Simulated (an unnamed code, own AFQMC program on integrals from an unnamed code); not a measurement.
# CHN (singlet): quantum Monte Carlo beside coupled cluster at distance N1–C2 = 1.638 Å, cc-pVDZ

How near does AFQMC come to the top of the ladder for CHN (singlet)?

Computed with the unnamed code, Gaussian basis, and an in-house AFQMC program on its integrals; all values are calculated. Level: cc-pVDZ, frozen cores.

To be run: PBE (unrestricted); r2SCAN (unrestricted); PBE0 (unrestricted); B3LYP (unrestricted); wB97M-V (unrestricted); B2PLYP (unrestricted); CCSD(T) on RHF; CCSDT(Q) on RHF; Phaseless AFQMC, CISD trial on RHF; Phaseless AFQMC, CISD trial on RHF; UHF; CCSD(T) on UHF; CCSDT(Q) on UHF; Phaseless AFQMC, CISD trial on UHF; Phaseless AFQMC, CISD trial on UHF; Phaseless AFQMC, CISD trial on UHF.

5 further runs of the same task are left out: 5 that didn't finish.

### Step 1. What is computed

The geometry derives from a PBE0/def2-TZVP stationary point (not a proven minimum). One bond is set to the value named and the two fragments are kept rigid.

3 atoms, charge 0, spin multiplicity 1.

Atoms are counted from 1 here; the program's logs count them from 0.

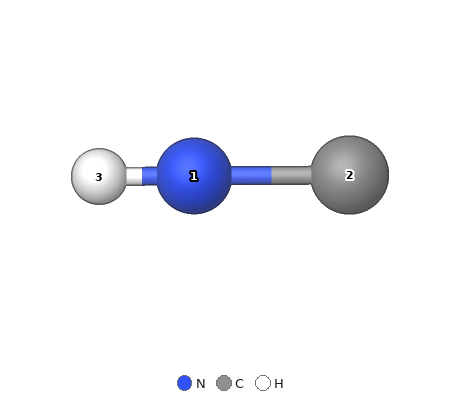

The geometry (nitrogen blue, carbon grey, hydrogen white); atoms are numbered from 1 in the order of the file.

### Step 2. PBE (unrestricted)

in.yaml reads:

```yaml
crystal:
  periodic: [false, false, false]
  atoms:
    - {symbol: N, position_ang: [0.000000, 0.000000, 0.213670]}
    - {symbol: C, position_ang: [0.000000, 0.000000, -1.424330]}
    - {symbol: H, position_ang: [0.000000, 0.000000, 1.210659]}
basis:
  gaussian: {orbitals: cc-pVDZ}
magnetization: {spin_polarized: true, initial_magnetization: 0}
hamiltonian: {xc: {name: PBE}}
output: {orbitals: {seedname: orbitals}}
```

Launch:

```
$ dft run in.yaml --threads 1 --pin off --events-out ev --progress --plain --max-ram 1382MiB
```

The log of the run:

```text
Functional definition: PBE
  name "PBE"
  cite "Perdew, Burke & Ernzerhof, Phys. Rev. Lett. 77, 3865 (1996) doi:10.1103/PhysRevLett.77.3865"
  parent pbe
  parameter kappa = 0.804
  parameter beta = 0.06672455060314922
  exchange = pbe_x(kappa = kappa, mu = beta*pi^2/3)
  correlation = pbe_c(beta = beta)
317 factors; integrals over basis functions are off by at most 1.1e-3 eV
mean field evaluation 1: about -2524.8164 eV, gradient 4.6e1 eV
mean field evaluation 2: about -2401.8295 eV, gradient 1.3e2 eV
mean field evaluation 4: about -2533.4092 eV, gradient 1.1e1 eV
mean field evaluation 8: about -2534.1598 eV, gradient 2.1e-1 eV
mean field evaluation 16: about -2534.1590 eV, gradient 7.5e-5 eV
mean field -2534.15903311 eV, -93.1286267521 hartree, gradient 7.2e-6 eV, S^2 0.000000; 2 other end points of the search recorded, 0 dependent functions left out
reference -2534.15905378 eV, -93.1286275115 hartree; 7, 7 occupied and 26, 26 virtual orbitals, 317 factors
Total energy: -2534.15905378 eV, -93.1286275115 hartree
```

Wall time 0.48 s (1 thread of Intel Xeon Platinum 8488C (Sapphire Rapids), shared host).

From the report: ⟨S²⟩ of the determinant 0.000 (pure singlet: 0.00).

### Step 3. r2SCAN (unrestricted)

in.yaml: that of step 2 with these lines changed.

```diff
@@ -9,3 +9,2 @@
 magnetization: {spin_polarized: true, initial_magnetization: 0}
-hamiltonian: {xc: {name: PBE}}
-output: {orbitals: {seedname: orbitals}}
+hamiltonian: {xc: {name: r2SCAN}}
```

Same command.

The log of the run (excerpt; [...] marks lines left out):

```text
Functional definition: r2SCAN
  name "r2SCAN"
  cite "Furness, Kaplan, Ning, Perdew & Sun, J. Phys. Chem. Lett. 11, 8208 (2020) doi:10.1021/acs.jpclett.0c02405"
  cite "Furness, Kaplan, Ning, Perdew & Sun, J. Phys. Chem. Lett. 11, 9248 (2020) doi:10.1021/acs.jpclett.0c03077"
  parent r2scan
[...]
317 factors; integrals over basis functions are off by at most 1.1e-3 eV
[...]
mean field -2535.47153554 eV, -93.1768603266 hartree, gradient 1.1e-5 eV, S^2 0.328709; 4 other end points of the search recorded, 0 dependent functions left out
reference -2535.47154130 eV, -93.1768605384 hartree; 7, 7 occupied and 26, 26 virtual orbitals, 317 factors
Total energy: -2535.47154130 eV, -93.1768605384 hartree
```

Run time: 1.6 s. Hardware: 1 thread of Intel Xeon Platinum 8488C (Sapphire Rapids), shared host.

From the report: ⟨S²⟩ of the determinant 0.329 (pure singlet: 0.00).

### Step 4. PBE0 (unrestricted)

in.yaml: that of step 3 with these lines changed.

```diff
@@ -9,2 +9,3 @@
 magnetization: {spin_polarized: true, initial_magnetization: 0}
-hamiltonian: {xc: {name: r2SCAN}}
+hamiltonian: {xc: {name: PBE0}}
+output: {orbitals: {seedname: orbitals}}
```

Same command.

The log of the run (excerpt; [...] marks lines left out):

```text
Functional definition: PBE0
  name "PBE0"
  cite "Adamo & Barone, J. Chem. Phys. 110, 6158 (1999) doi:10.1063/1.478522"
  cite "Perdew, Burke & Ernzerhof, Phys. Rev. Lett. 77, 3865 (1996) doi:10.1103/PhysRevLett.77.3865"
  parent pbe
[...]
317 factors; integrals over basis functions are off by at most 1.1e-3 eV
[...]
mean field -2533.59912404 eV, -93.1080504734 hartree, gradient 1.9e-5 eV, S^2 0.418407; 4 other end points of the search recorded, 0 dependent functions left out
reference -2533.59913918 eV, -93.1080510298 hartree; 7, 7 occupied and 26, 26 virtual orbitals, 317 factors
Total energy: -2533.59913918 eV, -93.1080510298 hartree
```

Run time: 0.75 s. Hardware: 1 thread of Intel Xeon Platinum 8488C (Sapphire Rapids), shared host.

From the report: ⟨S²⟩ of the determinant 0.418 (pure singlet: 0.00).

### Step 5. B3LYP (unrestricted)

in.yaml: that of step 4 with these lines changed.

```diff
@@ -9,3 +9,2 @@
 magnetization: {spin_polarized: true, initial_magnetization: 0}
-hamiltonian: {xc: {name: PBE0}}
-output: {orbitals: {seedname: orbitals}}
+hamiltonian: {xc: {name: B3LYP}}
```

Same command.

The log of the run (excerpt; [...] marks lines left out):

```text
Functional definition: B3LYP
  name "B3LYP"
  cite "Stephens, Devlin, Chabalowski & Frisch, J. Phys. Chem. 98, 11623 (1994) doi:10.1021/j100096a001"
  cite "Becke, Phys. Rev. A 38, 3098 (1988) doi:10.1103/PhysRevA.38.3098"
  cite "Lee, Yang & Parr, Phys. Rev. B 37, 785 (1988) doi:10.1103/PhysRevB.37.785"
  cite "Vosko, Wilk & Nusair, Can. J. Phys. 58, 1200 (1980) doi:10.1139/p80-159"
[...]
317 factors; integrals over basis functions are off by at most 1.1e-3 eV
[...]
mean field -2536.85754233 eV, -93.2277951369 hartree, gradient 9.7e-6 eV, S^2 0.259746; 4 other end points of the search recorded, 0 dependent functions left out
reference -2536.85769820 eV, -93.2278008650 hartree; 7, 7 occupied and 26, 26 virtual orbitals, 317 factors
Total energy: -2536.85769820 eV, -93.2278008650 hartree
```

Wall time 0.87 s (1 thread of Intel Xeon Platinum 8488C (Sapphire Rapids), shared host).

From the report: ⟨S²⟩ of the determinant 0.260 (pure singlet: 0.00).

### Step 6. wB97M-V (unrestricted)

in.yaml: that of step 5 with these lines changed.

```diff
@@ -9,2 +9,3 @@
 magnetization: {spin_polarized: true, initial_magnetization: 0}
-hamiltonian: {xc: {name: B3LYP}}
+hamiltonian: {xc: {name: wB97M-V}}
+output: {orbitals: {seedname: orbitals}}
```

Same command.

The log of the run (excerpt; [...] marks lines left out):

```text
Functional definition: wB97M-V
  name "wB97M-V"
  cite "Mardirossian & Head-Gordon, J. Chem. Phys. 144, 214110 (2016) doi:10.1063/1.4952647"
  cite "Becke, J. Chem. Phys. 107, 8554 (1997) doi:10.1063/1.475007"
  cite "Vydrov & Van Voorhis, J. Chem. Phys. 133, 244103 (2010) doi:10.1063/1.3521275"
  # Of w^i u^j: cxij and so on, Table III.
[...]
  gx(w, u) = 1 - cx + cx01*u + cx10*w
  gss(w, u) = css00 + css04*u^4 + css10*w + css20*w^2 + css43*w^4*u^3
  gos(w, u) = cos00 + cos10*w + (cos20 + cos21*u)*w^2 + (cos60 + cos61*u)*w^6
[...]
      + integral(e_c_pw_mod_opposite_spin*gos(b97_w_opposite, b97_u_opposite)) + vv10(b, c)
317 factors; integrals over basis functions are off by at most 1.1e-3 eV
89 factors; integrals over basis functions are off by at most 5.2e-5 eV
[...]
mean field -2535.79462841 eV, -93.1887337708 hartree, gradient 7.7e-6 eV, S^2 0.206853; 4 other end points of the search recorded, 0 dependent functions left out
reference -2535.79465005 eV, -93.1887345661 hartree; 7, 7 occupied and 26, 26 virtual orbitals, 317 factors
Total energy: -2535.79465005 eV, -93.1887345661 hartree
```

Run time: 2.3 s. Hardware: 1 thread of Intel Xeon Platinum 8488C (Sapphire Rapids), shared host.

From the report: ⟨S²⟩ of the determinant 0.207 (pure singlet: 0.00).

### Step 7. B2PLYP (unrestricted)

in.yaml: that of step 6 with these lines changed.

```diff
@@ -9,3 +9,3 @@
 magnetization: {spin_polarized: true, initial_magnetization: 0}
-hamiltonian: {xc: {name: wB97M-V}}
-output: {orbitals: {seedname: orbitals}}
+hamiltonian: {xc: {name: B2PLYP}}
+correlation: {electrons: outside_noble_gas}
```

Launched as before.

The log of the run (excerpt; [...] marks lines left out):

```text
Functional definition: B2PLYP
  name "B2PLYP"
  cite "Grimme, J. Chem. Phys. 124, 034108 (2006) doi:10.1063/1.2148954"
  cite "Becke, Phys. Rev. A 38, 3098 (1988) doi:10.1103/PhysRevA.38.3098"
  cite "Lee, Yang & Parr, Phys. Rev. B 37, 785 (1988) doi:10.1103/PhysRevB.37.785"
[...]
317 factors; integrals over basis functions are off by at most 1.1e-3 eV
[...]
mean field -2531.63899107 eV, -93.0360169151 hartree, gradient 3.8e-6 eV, S^2 0.905211; 9 other end points of the search recorded, 0 dependent functions left out
2 core orbitals not correlated: weight in the atoms' cores, before any rotation towards them, 1.000 or more for the frozen orbitals, at most 0.000 for the correlated occupied ones
reference -2531.63908380 eV, -93.0360203229 hartree; 5, 5 occupied and 26, 26 virtual orbitals, 317 factors
second order -9.41886289 eV of doubles, -0.00000000 eV of singles
Total energy: -2534.18217678 eV, -93.1294772662 hartree
```

It took 2.3 s on 1 thread of Intel Xeon Platinum 8488C (Sapphire Rapids), shared host.

From the report: ⟨S²⟩ of the determinant 0.905 (pure singlet: 0.00). The determinant is far from a pure spin state, so its energy mixes those of several spin states (harmless only where they are near-degenerate, as at dissociation).

### Step 8. CCSD(T) on RHF

in.yaml: that of step 7 with these lines changed.

```diff
@@ -8,4 +8,3 @@
   gaussian: {orbitals: cc-pVDZ}
-magnetization: {spin_polarized: true, initial_magnetization: 0}
-hamiltonian: {xc: {name: B2PLYP}}
-correlation: {electrons: outside_noble_gas}
+magnetization: {spin_polarized: false}
+correlation: {method: ccsd_t, electrons: outside_noble_gas, hamiltonian_folder: ham}
```

Same command.

The log of the run (excerpt; [...] marks lines left out):

```text
Functional definition: HF
  name "HF"
  cite "Fock, Z. Phys. 61, 126 (1930) doi:10.1007/BF01340294"
  parent pbe
[...]
317 factors; integrals over basis functions are off by at most 1.1e-3 eV
[...]
mean field -2520.52154985 eV, -92.6274584861 hartree, gradient 1.1e-6 eV, S^2 0.000000; 2 other end points of the search recorded, 0 dependent functions left out; unrestricted orbitals would lower it
[...]
unrestricted determinant -2522.42244412 eV, -92.6973150620 hartree, S^2 1.4690
2 core orbitals not correlated: weight in the atoms' cores, before any rotation towards them, 1.000 or more for the frozen orbitals, at most 0.000 for the correlated occupied ones
reference -2520.52154985 eV, -92.6274584861 hartree; 5, 5 occupied and 26, 26 virtual orbitals, 317 factors
second order -10.02437554 eV of doubles, -0.00000000 eV of singles
cycle   1  -8.09113496 eV  change     1.9e0 eV  update   2.9e-1
[...]
cycle  11  -9.51673208 eV  change   -2.6e-6 eV  update   4.6e-6
perturbative correction -0.89625809 eV, -0.0329368771 hartree
Total energy: -2530.93454001 eV, -93.0101288164 hartree
```

Wall time 0.63 s (1 thread of Intel Xeon Platinum 8488C (Sapphire Rapids), shared host).

From the report: correlation -10.4130 eV; T1 0.049; largest double amplitude 0.17.

This run also writes the integrals to the folder ham.

### Step 9. CCSDT(Q) on RHF

in.yaml: that of step 8 with these lines changed.

```diff
@@ -9,2 +9,2 @@
 magnetization: {spin_polarized: false}
-correlation: {method: ccsd_t, electrons: outside_noble_gas, hamiltonian_folder: ham}
+correlation: {method: ccsdt_q, electrons: outside_noble_gas}
```

The command is unchanged.

The log of the run (excerpt; [...] marks lines left out):

```text
Functional definition: HF
  name "HF"
  cite "Fock, Z. Phys. 61, 126 (1930) doi:10.1007/BF01340294"
  parent pbe
[...]
576 factors; integrals over basis functions are off by at most 1.7e-7 eV
[...]
mean field -2520.52158324 eV, -92.6274597131 hartree, gradient 1.1e-6 eV, S^2 0.000000; 2 other end points of the search recorded, 0 dependent functions left out; unrestricted orbitals would lower it
[...]
unrestricted determinant -2522.42246697 eV, -92.6973159018 hartree, S^2 1.4690
2 core orbitals not correlated: weight in the atoms' cores, before any rotation towards them, 1.000 or more for the frozen orbitals, at most 0.000 for the correlated occupied ones
reference -2520.52158324 eV, -92.6274597131 hartree; 5, 5 occupied and 26, 26 virtual orbitals, 576 factors
second order -10.02438847 eV of doubles, -0.00000000 eV of singles
cycle   1  -8.09113380 eV  change     1.9e0 eV  update   3.2e-1
[...]
cycle  18  -10.39728637 eV  change   -4.7e-8 eV  update   4.9e-7
perturbative correction -0.10276421 eV, -0.0037765151 hartree
Total energy: -2531.02163382 eV, -93.0133294546 hartree
```

Wall time 2.2 s (1 thread of Intel Xeon Platinum 8488C (Sapphire Rapids), shared host).

From the report: correlation -10.5001 eV; T1 0.047; largest double amplitude 0.21.

### Step 10. Phaseless AFQMC, CISD trial on RHF (settings varied)

It reads the integrals that the CCSD(T) run on this determinant wrote.

Launch:

```
$ afqmc ham --method phaseless --trial cisd --walkers 20 --populations 1 --least-time 40 --time-step 0.005 --steps-per-block 25 --equilibration-blocks 48 --max-blocks 320 --target-error 0.00152 --factor-cut 1e-05 --seed 2795 --taylor-order 6
```

The log of the run:

```text
orbitals 31  electrons 5 5  factors 222 of 317
reference energy -92.62745849 Eh
CCSD correlation -0.34973299 Eh in 12 cycles, weight of the determinant in the CISD state 0.8014
energy of the start -92.977191 Eh
 block  time / (1/Eh)  mean weight  energy / Eh
     1     0.125  0.9988  -92.973406
     2     0.250  0.9965  -92.974191
     3     0.375  1.0047  -92.973462
     4     0.500  0.9965  -92.979862
     5     0.625  0.9964  -92.975880
     6     0.750  0.9973  -92.980102
     7     0.875  0.9965  -92.985980
     8     1.000  1.0014  -92.984968
     9     1.125  1.0016  -92.976199
    10     1.250  0.9996  -92.981265
    19     2.375  1.0034  -93.005382
    28     3.500  1.0077  -93.044227
    37     4.625  1.0018  -92.991743
    46     5.750  1.0042  -93.056603
    55     6.875  1.0010  -93.004187
    64     8.000  0.9987  -92.980996
    73     9.125  0.9982  -93.021183
    82    10.250  1.0010  -92.990374
    91    11.375  1.0038  -93.000052
   100    12.500  0.9998  -92.973001
   109    13.625  1.0019  -92.973246
   118    14.750  1.0039  -92.991892
   127    15.875  1.0031  -92.984928
   136    17.000  1.0023  -93.002831
   145    18.125  0.9976  -92.993970
   154    19.250  0.9969  -92.986768
   163    20.375  0.9971  -93.018191
   172    21.500  0.9982  -92.987577
   181    22.625  0.9956  -92.992058
   190    23.750  0.9999  -93.030111
   199    24.875  1.0044  -92.997439
   208    26.000  0.9995  -92.986636
   217    27.125  0.9991  -92.975153
   226    28.250  1.0044  -93.013326
   235    29.375  1.0011  -93.017645
   244    30.500  1.0000  -93.024721
   253    31.625  1.0006  -93.000767
   262    32.750  0.9991  -92.976250
   271    33.875  1.0007  -92.981202
   280    35.000  0.9971  -92.995150
   289    36.125  1.0011  -92.986530
   298    37.250  1.0003  -93.020580
   307    38.375  0.9965  -93.010339
   316    39.500  1.0034  -93.061192
   325    40.625  1.0012  -92.973256
   334    41.750  0.9997  -93.057957
   343    42.875  0.9999  -93.001639
   352    44.000  1.0002  -92.982724
   361    45.125  0.9996  -92.976917
blocks merged  error / Eh  count
     1  0.001755  320
     2  0.002292  160
     4  0.002851  80
     8  0.003301  40
    16  0.003025  20
    32  0.003570  10
energy -93.006646 +/- 0.003301 Eh
```

Energy -2530.8398 ± 0.0898 eV. Caveats: constraint bias not in the error; error above the target.

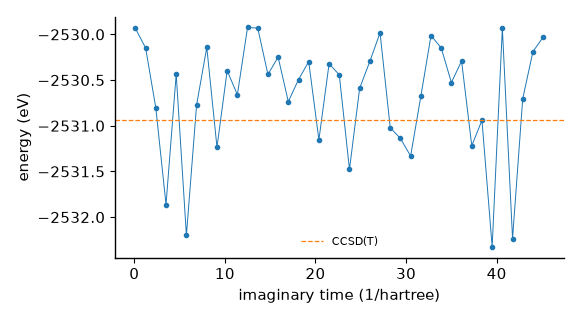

Block energies along the walk.

### Step 11. Phaseless AFQMC, CISD trial on RHF (settings varied)

It reads the integrals that the CCSD(T) run on this determinant wrote.

Launch:

```
$ afqmc ham --method phaseless --trial cisd --walkers 40 --populations 1 --least-time 40 --time-step 0.01 --steps-per-block 10 --equilibration-blocks 100 --max-blocks 600 --target-error 0.00152 --factor-cut 1e-05 --seed 7603 --release-times 0.2,0.4 --release-step 0.02 --release-every 10 --taylor-order 4
```

The log of the run:

```text
orbitals 31  electrons 5 5  factors 222 of 317
reference energy -92.62745849 Eh
CCSD correlation -0.34973299 Eh in 12 cycles, weight of the determinant in the CISD state 0.8014
energy of the start -92.977191 Eh
 block  time / (1/Eh)  mean weight  energy / Eh
     1     0.100  0.9961  -92.973040
     2     0.200  1.0065  -92.972538
     3     0.300  0.9969  -92.973019
     4     0.400  0.9978  -92.975249
     5     0.500  1.0026  -92.982933
     6     0.600  1.0009  -92.994133
     7     0.700  1.0061  -92.989664
     8     0.800  1.0011  -92.998342
     9     0.900  1.0005  -93.003989
    10     1.000  0.9984  -92.999549
    18     1.800  1.0017  -93.016623
    35     3.500  0.9975  -93.011159
    52     5.200  0.9975  -93.013649
    69     6.900  0.9992  -92.984218
    86     8.600  1.0011  -93.001809
   103    10.300  0.9994  -93.016028
   120    12.000  1.0036  -93.045584
   137    13.700  1.0020  -92.992389
   154    15.400  1.0030  -93.051550
   171    17.100  0.9963  -93.036393
   188    18.800  0.9993  -92.988956
   205    20.500  0.9984  -92.979275
   222    22.200  0.9971  -92.990569
   239    23.900  0.9982  -93.029334
   256    25.600  1.0051  -93.000119
   273    27.300  0.9993  -93.021449
   290    29.000  0.9974  -92.996759
   307    30.700  1.0028  -93.012421
   324    32.400  0.9983  -92.988307
   341    34.100  0.9973  -93.029377
   358    35.800  1.0067  -93.066720
   375    37.500  0.9971  -93.019434
   392    39.200  0.9978  -93.007444
   409    40.900  0.9978  -93.019171
   426    42.600  0.9961  -93.036337
   443    44.300  0.9905  -93.005671
   460    46.000  1.0038  -92.980597
   477    47.700  0.9985  -93.013858
   494    49.400  1.0002  -93.016978
   511    51.100  0.9947  -93.065963
   528    52.800  1.0017  -93.033809
   545    54.500  0.9961  -92.981017
   562    56.200  1.0005  -93.011093
   579    57.900  1.0037  -93.016916
   596    59.600  0.9971  -93.024677
   613    61.300  0.9959  -92.984971
   630    63.000  1.0004  -93.011425
   647    64.700  0.9958  -93.015332
   664    66.400  0.9978  -93.006219
   681    68.100  1.0045  -93.020728
   698    69.800  1.0010  -92.970971
blocks merged  error / Eh  count
     1  0.001152  600
     2  0.001528  300
     4  0.002030  150
     8  0.002566  75
    16  0.003020  37
    32  0.002772  18
    64  0.003200  9
released: time / (1/Eh)  energy / Eh  error  mean overlap
  0.20  -93.011288  0.003288  1.0062
  0.40  -93.009607  0.002577  1.0184
energy -93.013186 +/- 0.003020 Eh
```

Energy -2531.0177 ± 0.0822 eV. Caveats: constraint bias not in the error; error above the target.

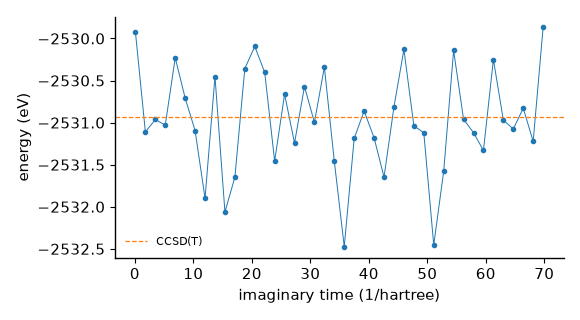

Block energies along the walk.

### Step 12. UHF

in.yaml: that of step 9 with these lines changed.

```diff
@@ -8,3 +8,4 @@
   gaussian: {orbitals: cc-pVDZ}
-magnetization: {spin_polarized: false}
-correlation: {method: ccsdt_q, electrons: outside_noble_gas}
+magnetization: {spin_polarized: true, initial_magnetization: 0}
+hamiltonian: {xc: hf}
+output: {orbitals: {seedname: orbitals}}
```

Launch:

```
$ dft run in.yaml --threads 1 --pin off --events-out ev --progress --plain --max-ram 1382MiB
```

The log of the run:

```text
Functional definition: HF
  name "HF"
  cite "Fock, Z. Phys. 61, 126 (1930) doi:10.1007/BF01340294"
  parent pbe
  exchange = exact_x
  correlation = 0
317 factors; integrals over basis functions are off by at most 1.1e-3 eV
mean field evaluation 1: about -2515.9760 eV, gradient 2.9e1 eV
mean field evaluation 2: about -2515.9765 eV, gradient 2.9e1 eV
mean field evaluation 4: about -2520.4657 eV, gradient 2.4e0 eV
mean field evaluation 8: about -2520.5215 eV, gradient 7.6e-4 eV
mean field evaluation 16: about -2520.5215 eV, gradient 1.3e-4 eV
mean field evaluation 32: about -2521.2206 eV, gradient 2.1e0 eV
mean field evaluation 64: about -2515.3580 eV, gradient 2.3e1 eV
mean field evaluation 96: about -2522.0092 eV, gradient 8.1e-1 eV
mean field -2522.42244412 eV, -92.6973150620 hartree, gradient 2.0e-5 eV, S^2 1.469007; 5 other end points of the search recorded, 0 dependent functions left out
reference -2522.42244412 eV, -92.6973150620 hartree; 7, 7 occupied and 26, 26 virtual orbitals, 317 factors
Total energy: -2522.42244412 eV, -92.6973150620 hartree
```

Wall time 0.3 s (1 thread of Intel Xeon Platinum 8488C (Sapphire Rapids), shared host).

From the report: ⟨S²⟩ of the determinant 1.469 (pure singlet: 0.00). The determinant is far from a pure spin state, so its energy mixes those of several spin states (harmless only where they are near-degenerate, as at dissociation).

(Continued in part 2 of 2.)
